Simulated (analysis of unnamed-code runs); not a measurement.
# Configuration-coordinate diagram: V_O in YPO₄

An O vacancy (V_O) in YPO₄ (I4₁/amd), in a supercell of 48 atoms, LDA. The upper curve is the defect before it captures an electron that waits at the conduction-band edge, the lower one after the capture. Points are runs on the straight line between the two relaxed structures, lines harmonic fits. The two panels have one scale, with a break between them.

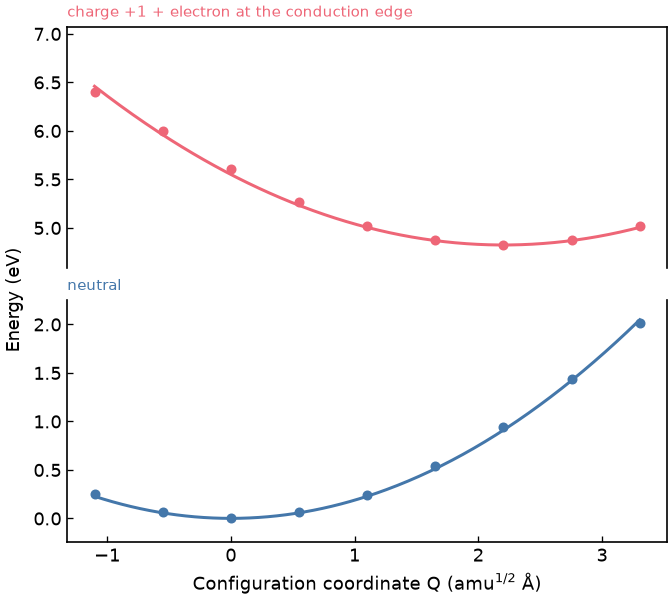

The two minima lie 2.20 amu¹ᐟ² Å apart, and the upper one is 4.82 eV higher. That 4.82 eV is the energy set free when the electron is captured; LDA makes gaps too small as a rule, so the true one is probably larger. The curves stay far apart near the minima, so no thermal barrier can be read off; the rate hangs on how far the vibrational states of the two overlap. The curvatures amount to vibrations of 40 meV below and 35 meV above; with the relaxation energies of 0.94 and 0.78 eV this gives Huang–Rhys factors of 23.8 and 22.0. The diagram follows a single effective mode.

Unless a measurement is named, the values are calculated.

Wall times in the study that this comes from, which may hold more runs than are used here, all on 4 threads of AMD EPYC 9R45 (Zen 5), shared host:

| run | level | formula | atoms | charge | k-mesh | cutoff | runs | wall time |
| --- | --- | --- | --- | --- | --- | --- | --- | --- |
| relaxation of atoms | LDA, spin-polarised | Y8P8O31 | 47 | +1 | 1×1×1 | 420 eV | 1 | 11 s |
| relaxation of atoms | LDA | Y8P8O31 | 47 | 0 | 1×1×1 | 420 eV | 1 | 6.2 s |
| write-host-input (post-processing) | LDA | YPO4 | 12 | 0 | – | – | 2 | 0.28 to 0.36 s each |
| relaxation of atoms | LDA | YPO4 | 48 | 0 | 1×1×1 | 420 eV | 1 | 3.1 s |
| SCF and fields at the nuclei | LDA, spin-polarised | Y8P8O31 | 47 | +1 | 1×1×1 | 420 eV | 1 | 6.9 s |
| SCF | LDA | Y8P8O31 | 47 | 0 | 1×1×1 | 420 eV | 2 | 1.4 to 1.6 s each |
| SCF | LDA | YPO4 | 48 | 0 | 1×1×1 | 420 eV | 1 | 1.5 s |
| SCF and bands | LDA | YPO4 | 12 | 0 | 6×6×6 | 420 eV | 1 | 4.4 s |
| place-levels (post-processing) | LDA | Y8P8O31 | 47 | 0 | – | – | 1 | 0.11 s |
| SCF, from a saved state | LDA, spin-polarised | Y8P8O31 | 47 | +1 | 1×1×1 | 420 eV | 9 | 1.4 to 3.5 s each |
| SCF, from a saved state | LDA | Y8P8O31 | 47 | 0 | 1×1×1 | 420 eV | 9 | 0.7 to 1.5 s each |

Each time is that of one step. Some steps read the files of earlier runs, which need not all be listed here.
